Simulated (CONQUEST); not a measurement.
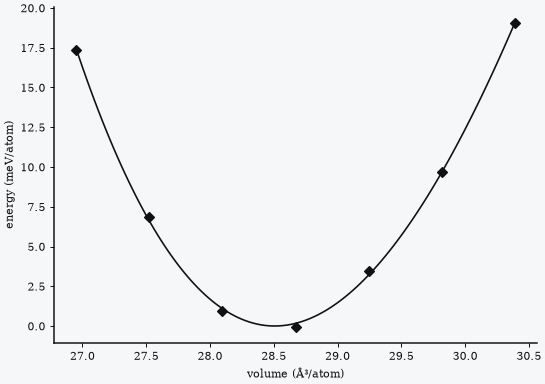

The plot gives the computed energy against volume for PbSe, space group Fm-3m (No. 225).

Starting cell:
```yaml
crystal:
  lattice:
    - [4.32841, 0.00000, 0.00000]
    - [0.00000, 4.32841, 0.00000]
    - [0.00000, 0.00000, 6.12130]
  atoms:
    - { symbol: Pb, position: [0.00000, 0.00000, 0.00000] }
    - { symbol: Pb, position: [0.50000, 0.50000, 0.50000] }
    - { symbol: Se, position: [0.00000, 0.00000, 0.50000] }
    - { symbol: Se, position: [0.50000, 0.50000, 0.00000] }
```

Method: DFT in numerical atomic orbitals with pseudopotentials, no spin polarisation; energies at scaled volumes of the given cell, shape and fractions fixed, counted from the fit's minimum, third-order Birch-Murnaghan fit (CONQUEST 1.3). Level: SOGGA.

- k mesh: 4×4×3
- occupations: Fermi–Dirac
- smearing width: 0.05 eV
- potentials: PseudoDojo NC PBEsol
- program settings: basis SZP, grid points 40,40,60

From this curve and the settings, what does the calculation give for the pressure at the same points?

The pressure falls from 3.68 GPa at volume 26.95 Å³/atom to −3.14 GPa at 30.39 Å³/atom, and changes sign near 28.50 Å³/atom.

```csv
volume (Å³/atom),pressure (GPa)
26.95,3.68
27.52,2.25
28.10,1.05
28.67,-0.43
29.24,-1.40
29.82,-2.15
30.39,-3.14
```

Caveats: potential of other functional; small atomic basis; spin-orbit coupling left out, heavy elements.

Time and hardware: the SOGGA equation of state behind this needed 1.7 min of wall time on one thread of Intel Xeon 6975P-C (Granite Rapids). The host was shared with other jobs, which can slow a run.
